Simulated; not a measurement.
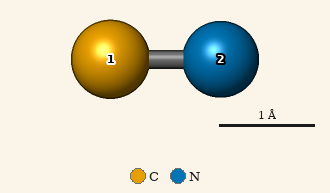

*The structure (ball-and-stick view, seen on its broad side; atoms are numbered from 1 in the order of the input).*

Bond lengths as drawn: C–N 1.16 Å.

# Phonon calculation of CN

System: CN, multiplicity 2.
Method: UKS PBE0-D4/def2-TZVP.

The geometry comes from this level: PBE0-D4/def2-TZVP. Figures and captions count atoms from 1; the log counts them from 0 in places.

## The input
```yaml
crystal:
  periodic: [false, false, false]
  atoms:
    - {symbol: C, position_ang: [-1.529162, -0.390336, -1.331510]}
    - {symbol: N, position_ang: [-1.985617, 0.631626, -1.636540]}
basis:
  gaussian: {orbitals: def2-TZVP}
magnetization: {spin_polarized: true, initial_magnetization: 1}
hamiltonian: {xc: pbe0, dispersion: d4}
phonons: {temperatures: {t_min: 298.15, t_max: 900, t_step: 200}}
```

Launch command:
```bash
dft run in.yaml --threads 4 --pin off --events-out ev --progress --plain --max-ram 9574MiB
```

## Log
```
Functional definition: PBE0
  name "PBE0"
  cite "Adamo & Barone, J. Chem. Phys. 110, 6158 (1999) doi:10.1063/1.478522"
  cite "Perdew, Burke & Ernzerhof, Phys. Rev. Lett. 77, 3865 (1996) doi:10.1103/PhysRevLett.77.3865"
  parent pbe
  parameter a = 0.25
  parameter kappa = 0.804
  parameter beta = 0.06672455060314922
  exchange = (1 - a)*pbe_x(kappa = kappa, mu = beta*pi^2/3) + a*exact_x
  correlation = pbe_c(beta = beta)
335 factors; their error is unknown
mean field evaluation 1: about -2517.3053 eV, gradient 3.0e1 eV
mean field evaluation 2: about -2498.2489 eV, gradient 7.0e1 eV
mean field evaluation 4: about -2520.6592 eV, gradient 1.5e0 eV
mean field evaluation 8: about -2520.6796 eV, gradient 2.9e-2 eV
mean field evaluation 16: about -2520.6916 eV, gradient 1.4e-5 eV
mean field -2520.69164456 eV, -92.6337093514 hartree, gradient 1.7e-5 eV, S^2 0.763543; 1 other end points of the search recorded, 0 dependent functions left out
the calculation of the forces begins
reference -2520.69166311 eV, -92.6337100332 hartree; 7, 6 occupied and 55, 56 virtual orbitals, 335 factors
these checks for a lower state are left out or cut short: stability, starts, cluster_reference, orbital_swaps, neighbouring_geometries, increment
335 factors; their error is unknown
mean field -2520.69164456 eV, -92.6337093513 hartree, gradient 2.3e-6 eV, S^2 0.763543; 0 other end points of the search recorded, 0 dependent functions left out
the calculation of the forces begins
reference -2520.69166311 eV, -92.6337100331 hartree; 7, 6 occupied and 55, 56 virtual orbitals, 335 factors
these checks for a lower state are left out or cut short: stability, starts, cluster_reference, orbital_swaps, neighbouring_geometries, increment
335 factors; their error is unknown
mean field evaluation 32: about -2520.6795 eV, gradient 1.5e-1 eV
mean field -2520.69164456 eV, -92.6337093513 hartree, gradient 2.4e-6 eV, S^2 0.763543; 0 other end points of the search recorded, 0 dependent functions left out
the calculation of the forces begins
reference -2520.69166311 eV, -92.6337100331 hartree; 7, 6 occupied and 55, 56 virtual orbitals, 335 factors
these checks for a lower state are left out or cut short: stability, starts, cluster_reference, orbital_swaps, neighbouring_geometries, increment
335 factors; their error is unknown
mean field -2520.69164456 eV, -92.6337093513 hartree, gradient 2.4e-6 eV, S^2 0.763543; 0 other end points of the search recorded, 0 dependent functions left out
the calculation of the forces begins
reference -2520.69166311 eV, -92.6337100331 hartree; 7, 6 occupied and 55, 56 virtual orbitals, 335 factors
these checks for a lower state are left out or cut short: stability, starts, cluster_reference, orbital_swaps, neighbouring_geometries, increment
335 factors; their error is unknown
mean field -2520.69164456 eV, -92.6337093513 hartree, gradient 2.4e-6 eV, S^2 0.763543; 0 other end points of the search recorded, 0 dependent functions left out
the calculation of the forces begins
reference -2520.69166311 eV, -92.6337100331 hartree; 7, 6 occupied and 55, 56 virtual orbitals, 335 factors
these checks for a lower state are left out or cut short: stability, starts, cluster_reference, orbital_swaps, neighbouring_geometries, increment
335 factors; their error is unknown
mean field -2520.69128977 eV, -92.6336963133 hartree, gradient 2.3e-6 eV, S^2 0.763479; 0 other end points of the search recorded, 0 dependent functions left out
the calculation of the forces begins
reference -2520.69130834 eV, -92.6336969954 hartree; 7, 6 occupied and 55, 56 virtual orbitals, 335 factors
these checks for a lower state are left out or cut short: stability, starts, cluster_reference, orbital_swaps, neighbouring_geometries, increment
335 factors; their error is unknown
mean field evaluation 64: about -2520.6790 eV, gradient 2.2e-1 eV
mean field -2520.69129078 eV, -92.6336963501 hartree, gradient 2.1e-6 eV, S^2 0.763608; 0 other end points of the search recorded, 0 dependent functions left out
the calculation of the forces begins
reference -2520.69130932 eV, -92.6336970316 hartree; 7, 6 occupied and 55, 56 virtual orbitals, 335 factors
these checks for a lower state are left out or cut short: stability, starts, cluster_reference, orbital_swaps, neighbouring_geometries, increment
335 factors; their error is unknown
mean field -2520.69164456 eV, -92.6337093513 hartree, gradient 2.4e-6 eV, S^2 0.763543; 0 other end points of the search recorded, 0 dependent functions left out
the calculation of the forces begins
reference -2520.69166311 eV, -92.6337100331 hartree; 7, 6 occupied and 55, 56 virtual orbitals, 335 factors
these checks for a lower state are left out or cut short: stability, starts, cluster_reference, orbital_swaps, neighbouring_geometries, increment
335 factors; their error is unknown
mean field -2520.69164456 eV, -92.6337093513 hartree, gradient 2.3e-6 eV, S^2 0.763543; 0 other end points of the search recorded, 0 dependent functions left out
the calculation of the forces begins
reference -2520.69166311 eV, -92.6337100331 hartree; 7, 6 occupied and 55, 56 virtual orbitals, 335 factors
these checks for a lower state are left out or cut short: stability, starts, cluster_reference, orbital_swaps, neighbouring_geometries, increment
335 factors; their error is unknown
mean field -2520.69164456 eV, -92.6337093513 hartree, gradient 2.4e-6 eV, S^2 0.763543; 0 other end points of the search recorded, 0 dependent functions left out
the calculation of the forces begins
reference -2520.69166311 eV, -92.6337100331 hartree; 7, 6 occupied and 55, 56 virtual orbitals, 335 factors
these checks for a lower state are left out or cut short: stability, starts, cluster_reference, orbital_swaps, neighbouring_geometries, increment
335 factors; their error is unknown
mean field evaluation 96: about -2520.6795 eV, gradient 1.5e-1 eV
mean field -2520.69164456 eV, -92.6337093513 hartree, gradient 2.3e-6 eV, S^2 0.763543; 0 other end points of the search recorded, 0 dependent functions left out
the calculation of the forces begins
reference -2520.69166311 eV, -92.6337100331 hartree; 7, 6 occupied and 55, 56 virtual orbitals, 335 factors
these checks for a lower state are left out or cut short: stability, starts, cluster_reference, orbital_swaps, neighbouring_geometries, increment
335 factors; their error is unknown
mean field -2520.69129078 eV, -92.6336963501 hartree, gradient 2.1e-6 eV, S^2 0.763608; 0 other end points of the search recorded, 0 dependent functions left out
the calculation of the forces begins
reference -2520.69130932 eV, -92.6336970316 hartree; 7, 6 occupied and 55, 56 virtual orbitals, 335 factors
these checks for a lower state are left out or cut short: stability, starts, cluster_reference, orbital_swaps, neighbouring_geometries, increment
335 factors; their error is unknown
mean field -2520.69128977 eV, -92.6336963133 hartree, gradient 2.3e-6 eV, S^2 0.763479; 0 other end points of the search recorded, 0 dependent functions left out
the calculation of the forces begins
reference -2520.69130834 eV, -92.6336969954 hartree; 7, 6 occupied and 55, 56 virtual orbitals, 335 factors
Total energy: -2520.70168563 eV, -92.6340783540 hartree
Atom 0 at    -1.529162    -0.390336    -1.331510 Å, force    -0.000269     0.000602    -0.000180 eV/Å
Atom 1 at    -1.985617     0.631626    -1.636540 Å, force     0.000269    -0.000602     0.000180 eV/Å
Dipole moment:     0.122020    -0.273191     0.081541 e Å
Vibrations: 2183.53 cm⁻¹, zero-point energy 0.135362 eV
```

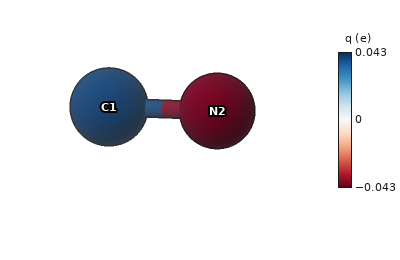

*Mulliken charges, as the colour of each atom (ball-and-stick view, seen at a tilt; atoms are numbered from 1 in the order of the input).*

By element: C +0.04 and N −0.04 e.

## Summary

- outcome: converged
- total energy: −2520.7017 eV
- mean-field energy: −2520.6917 eV
- dispersion energy: −0.0100 eV
- ⟨S²⟩: 0.764
- largest force (length of the vector): 0.001 eV/Å
- dipole moment: 1.49 D
- hardware: 4 threads of Intel Xeon @ 2.50GHz, 180 GiB of memory available, shared host
- wall time: 8.5 s (CPU time 17 s)
- peak memory: 0.43 GiB
